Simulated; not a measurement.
# Zr: energy over two strains, part 2 of 2

How does the energy of Zr (Im-3m, No. 229; 1 atom in the cell) change over two coordinates at once? A grid of runs gives the map.

DFT PBE, scalar-relativistic, plane waves, PAW.

## 8. The run at (−5 %, 4.67 %)

Contents of input.yaml:

```yaml
crystal:
  lattice:
    - [-1.6561839163, 1.8349120139, 1.8707469975]
    - [1.6561839163, -1.8349120139, 1.8707469975]
    - [1.6561839163, 1.8349120139, -1.8707469975]
  atoms:
    - { symbol: Zr, position: [0.0, 0.0, 0.0] }
basis:
  ecutwfc: 420
kpoints:
  mp_grid: { grid: [18, 18, 18] }
hamiltonian:
  xc: pbe
scf:
  occupations: { method: gaussian, width: 0.15 }
output:
  forces: true
  stress: true
  eigenvalues: true
```

Command:

```sh
$ dft run input.yaml --threads 1 --pin off --max-ram 2048MiB --backend cpu --events-out ev --progress --plain --runs-dir out
```

What it wrote (excerpt; [...] marks lines left out):

```text
[...]
SCF converged after 6 iterations
Free energy (F): -4183.774692 eV
[...]
E sigma→0 (E₀):  -4183.764811 eV
Entropy (-TS):   -0.019762 eV (-19.762 meV/atom)
Fermi energy:    14.143035 eV
[...]
--- Forces (eV/Å), atoms counted from 1 ---
  atom   1  Zr     0.00000000     0.00000000    -0.00000000
[...]
--- Stress (GPa, compression-positive) ---
       -1.017616       0.000000       0.000000
        0.000000       1.560069       0.000000
        0.000000       0.000000       1.458705
  P = ⅓ Tr σ = 0.6671 GPa (6.671 kbar)
--- Band table (eV; the first three rows and the last of 865) ---
  k-point 0: bands = ["-34.3446", "-11.8362", "-11.8340", "-11.8105", "8.7087", "14.5281", "15.6457", "15.8097", "16.8537", "18.4658"]
[...]
```

It took 9 s on 1 thread of Arm Neoverse V2, shared host; peak memory 0.47 GiB.

Energy on the map's scale: −12.7 meV/atom.

## 9. The run at (−5 %, −4.67 %)

Contents of input.yaml:

```yaml
crystal:
  lattice:
    - [-1.7396499379, 1.9183780355, 1.7038149543]
    - [1.7396499379, -1.9183780355, 1.7038149543]
    - [1.7396499379, 1.9183780355, -1.7038149543]
  atoms:
    - { symbol: Zr, position: [0.0, 0.0, 0.0] }
basis:
  ecutwfc: 420
kpoints:
  mp_grid: { grid: [18, 18, 18] }
hamiltonian:
  xc: pbe
scf:
  occupations: { method: gaussian, width: 0.15 }
output:
  forces: true
  stress: true
  eigenvalues: true
  write_density: true
  write_potential: true
  elf: true
  volumetric_format: npy
```

Command:

```sh
$ dft run input.yaml --threads 1 --pin off --max-ram 2048MiB --backend cpu --events-out ev --progress --plain --runs-dir out
```

What it wrote (excerpt; [...] marks lines left out):

```text
[...]
SCF converged after 6 iterations
Free energy (F): -4183.766357 eV
[...]
E sigma→0 (E₀):  -4183.755691 eV
Entropy (-TS):   -0.021333 eV (-21.333 meV/atom)
Fermi energy:    14.136147 eV
[...]
--- Forces (eV/Å), atoms counted from 1 ---
  atom   1  Zr     0.00000000     0.00000000     0.00000000
[...]
--- Stress (GPa, compression-positive) ---
        0.912660       0.000000       0.000000
        0.000000       1.278313       0.000000
        0.000000       0.000000       0.067322
  P = ⅓ Tr σ = 0.7528 GPa (7.528 kbar)
--- Band table (eV; the first three rows and the last of 865) ---
  k-point 0: bands = ["-34.3445", "-11.8329", "-11.8295", "-11.8266", "8.7033", "14.8670", "15.1042", "15.9881", "16.9772", "18.3254"]
[...]
```

Wall time 13 s (1 thread of Arm Neoverse V2, shared host); peak memory 0.46 GiB.

The maps below are laid out on this run's own conventional cell (a, b, c = 3.408, 3.479, 3.837 Å).

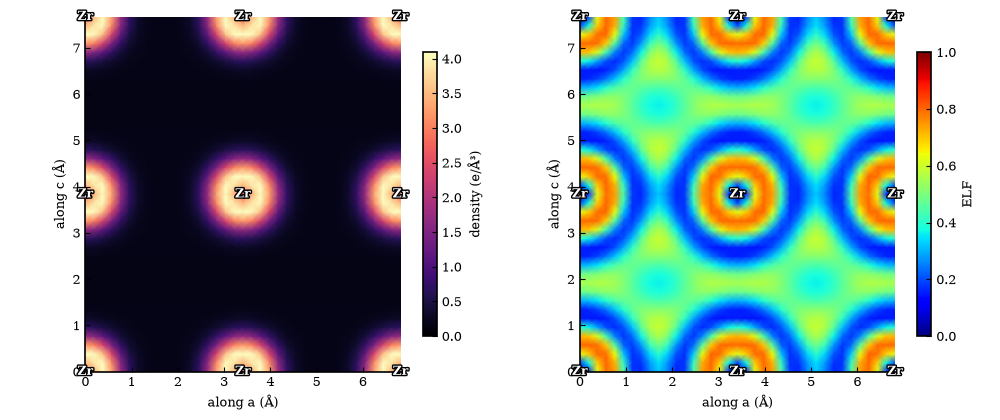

Density (left) and ELF (right) in a lattice plane of the grid's cell (edges 3.41 and 3.84 Å, at 0.000 of the third edge), which holds Zr. Only atoms in the plane are labelled. Both are smooth fields of the valence electrons: close to the nuclei they are not physical.

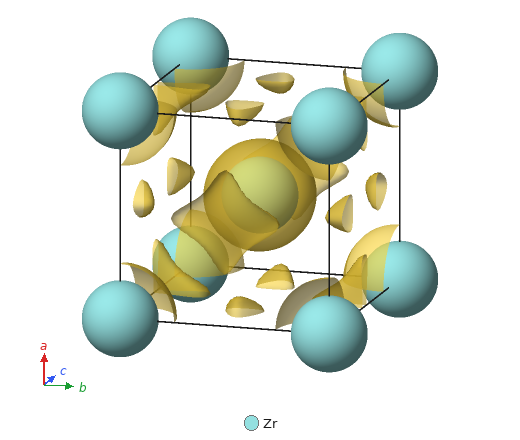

Surface of ELF = 0.53, drawn in one cell.

The highest ELF values outside the cores: 0.59 between the atoms, 2.0 Å from Zr.

Energy on the map's scale: −4.4 meV/atom.

## 10. The run at (−5 %, 0.00 %)

input.yaml: that of step 9 with these lines changed.

```diff
@@ -2,5 +2,5 @@
   lattice:
-    - [-1.7396499379, 1.9183780355, 1.7038149543]
-    - [1.7396499379, -1.9183780355, 1.7038149543]
-    - [1.7396499379, 1.9183780355, -1.7038149543]
+    - [-1.6979169271, 1.8766450247, 1.7872809759]
+    - [1.6979169271, -1.8766450247, 1.7872809759]
+    - [1.6979169271, 1.8766450247, -1.7872809759]
   atoms:
```

Command:

```sh
$ dft run input.yaml --threads 1 --pin off --max-ram 2048MiB --backend cpu --events-out ev --progress --plain --runs-dir out
```

What it wrote (excerpt; [...] marks lines left out):

```text
Warning: RAYON_NUM_THREADS=1 ignored (pool sized by the plan → 1); use --threads N
[...]
[... 3 set-up lines as earlier in the session ...]
[...]
Crystal: 1 atoms, lattice volume = 22.780 Å³
Basis set: ecut = 420 eV, 439 PW (Γ), exchange–correlation on 48×48×48 points (8 copies of the dense FFT grid, shifted against one another)
Bands: 10, of which v1, the nominal top of the filled ones, is band 6 counted from 1 (5 counted from 0)
[... 2 set-up lines as earlier in the session ...]
k-points: 865 of 5832
[...]
SCF iter   1: F=—  HF=-4183.767282 eV  |F-HF|=—  |Δ(HF+E_count)|=         —  Δρ=2.16e-3  dr2=6.99e-4  ethr=1.77e-3  ⟨swp⟩=5.0  Hψ=48796  notcnv=0
[...]
SCF iter   6: F=-4183.766865 eV  HF=-4183.766865 eV  |F-HF|=6.37e-11  |Δ(HF+E_count)|=   3.53e-9  Δρ=1.72e-6  dr2=3.52e-10  ethr=2.51e-10  ⟨swp⟩=4.9  Hψ=44841  notcnv=0
[...]
SCF converged after 6 iterations
Free energy (F): -4183.766865 eV
[...]
E sigma→0 (E₀):  -4183.756444 eV
Entropy (-TS):   -0.020843 eV (-20.843 meV/atom)
Fermi energy:    14.099193 eV
[...]
--- Forces (eV/Å), atoms counted from 1 ---
  atom   1  Zr     0.00000000     0.00000000     0.00000000
[...]
--- Stress (GPa, compression-positive) ---
       -0.656228       0.000000       0.000000
        0.000000       0.958689       0.000000
        0.000000       0.000000       1.014944
  P = ⅓ Tr σ = 0.4391 GPa (4.391 kbar)
--- Band table (eV; the first three rows and the last of 865) ---
  k-point 0: bands = ["-34.3696", "-11.8611", "-11.8588", "-11.8497", "8.6808", "14.7408", "15.3023", "15.7398", "17.0873", "18.2497"]
[...]
```

Run time: 13 s. Hardware: 1 thread of Arm Neoverse V2, shared host; peak memory 0.46 GiB.

Axes a, b and c in the maps are those of this run's conventional cell (a, b, c = 3.396, 3.575, 3.753 Å).

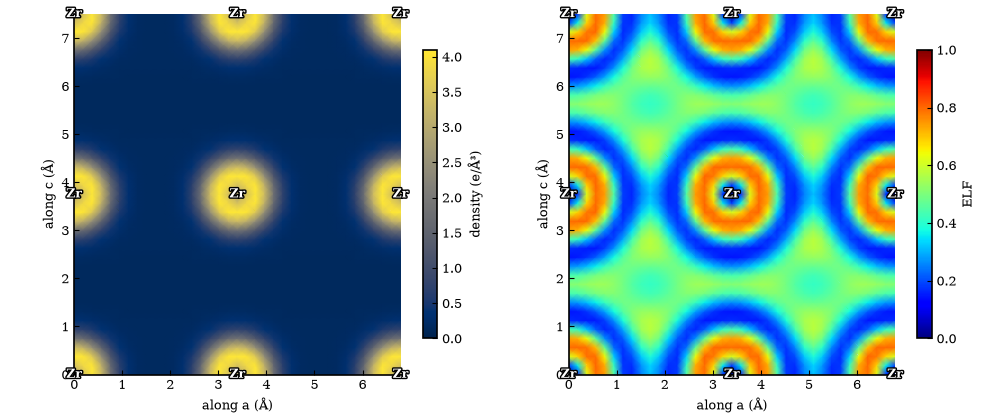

Density (left) and ELF (right) in a lattice plane of the grid's cell (edges 3.40 and 3.75 Å, at 0.000 of the third edge), which holds Zr. Only atoms in the plane are labelled. Both are smooth fields of the valence electrons: close to the nuclei they are not physical.

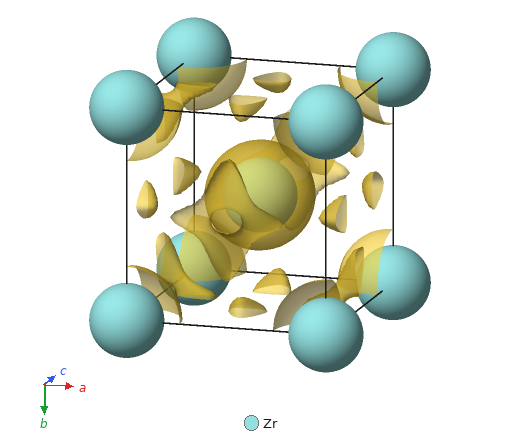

Surface of ELF = 0.52, drawn in one cell.

Maxima of ELF outside the ion cores: 0.58 between the atoms, 1.9 Å from Zr.

Energy on the map's scale: −4.9 meV/atom.

## 11. The map

28 points were computed, 21 more follow by symmetry. Energies in meV/atom, from the relaxed crystal:

```
strain +e along z and -e/2 along x and y (%) ↓, strain +e along x and -e along y (%) →    −15    −10     −5      0      5     10     15
                                                                                  7.00   30.2  −17.2  −15.9   −3.5  −15.9  −17.2   30.2
                                                                                  4.67   15.0  −19.6  −12.7   −1.7  −12.7  −19.6   15.0
                                                                                  2.33    5.4  −19.4   −8.5   −0.5   −8.5  −19.4    5.4
                                                                                  0.00   −0.8  −17.4   −4.9    0.0   −4.9  −17.4   −0.8
                                                                                 −2.33   −5.8  −14.3   −3.1   −1.0   −3.1  −14.3   −5.8
                                                                                 −4.67  −11.6  −12.1   −4.4   −4.4   −4.4  −12.1  −11.6
                                                                                 −7.00  −19.2  −13.3  −10.0  −11.6  −10.0  −13.3  −19.2
```

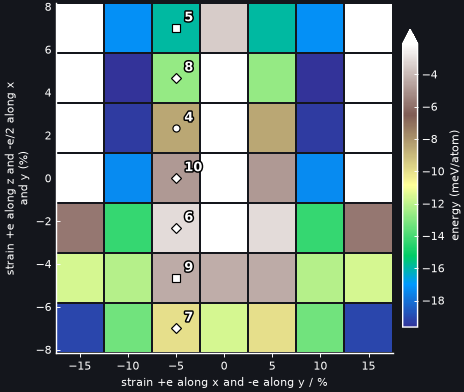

The map; numbers mark the steps of this session that print a point's run. In the figure: one coloured cell a grid point, one colour for all values above the top of the scale.

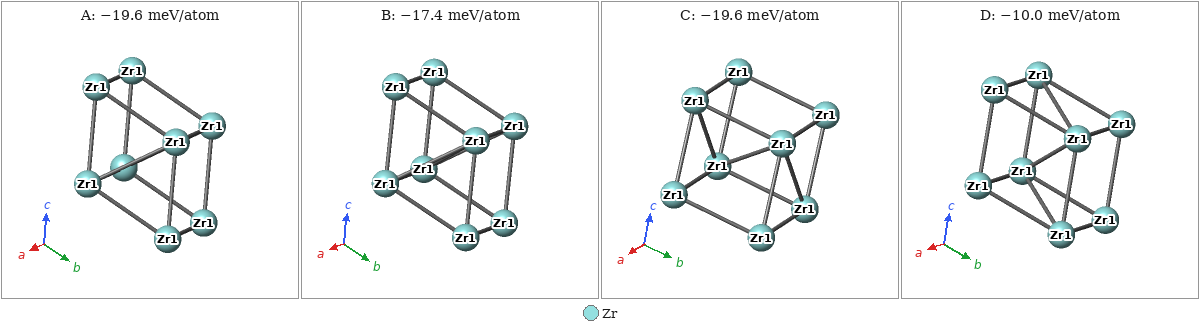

Structures on the grid, at one scale: A at (−10 %, 4.67 %); B at (−10 %, 0.00 %); C at (10 %, 4.67 %); D at (−5 %, −7.00 %).

Geometry at the lowest point:

```xyz
1
Lattice="-1.567 1.924 1.871 1.567 -1.924 1.871 1.567 1.924 -1.871" Properties=species:S:1:pos:R:3 pbc="T T T"
Zr    0.000    0.000    0.000
```

On the same grid, pressure (GPa):

```
strain +e along z and -e/2 along x and y (%) ↓, strain +e along x and -e along y (%) →   −15   −10    −5      0     5    10    15
                                                                                  7.00  3.41  1.66  0.93   0.67  0.93  1.66  3.41
                                                                                  4.67  3.01  1.46  0.67   0.29  0.67  1.46  3.01
                                                                                  2.33  2.83  1.36  0.50   0.05  0.50  1.36  2.83
                                                                                  0.00  2.85  1.42  0.44  −0.05  0.44  1.42  2.85
                                                                                 −2.33  3.02  1.62  0.53   0.04  0.53  1.62  3.02
                                                                                 −4.67  3.33  1.94  0.75   0.28  0.75  1.94  3.33
                                                                                 −7.00  3.74  2.30  1.06   0.60  1.06  2.30  3.74
```

## 12. What came out

What follows sums up all 2 parts.

| quantity | value |
| --- | --- |
| lowest point | (−10 %, 4.67 %), −19.6 meV/atom |
| highest computed point | (−15 %, 7.00 %), 49.8 meV/atom above the lowest |
| pressure (GPa) | −0.05 at (0 %, 0.00 %) to 3.74 at (−15 %, −7.00 %); 1.46 at the lowest point |
| time for all points | 4.1 min on 1 thread, shared host |

What this shows: The lowest computed point is at (−10 %, 4.67 %), −19.6 meV/atom from the relaxed crystal. The highest computed point, (−15 %, 7.00 %), lies 49.8 meV/atom above the lowest. The cell at the lowest point has space group Immm.
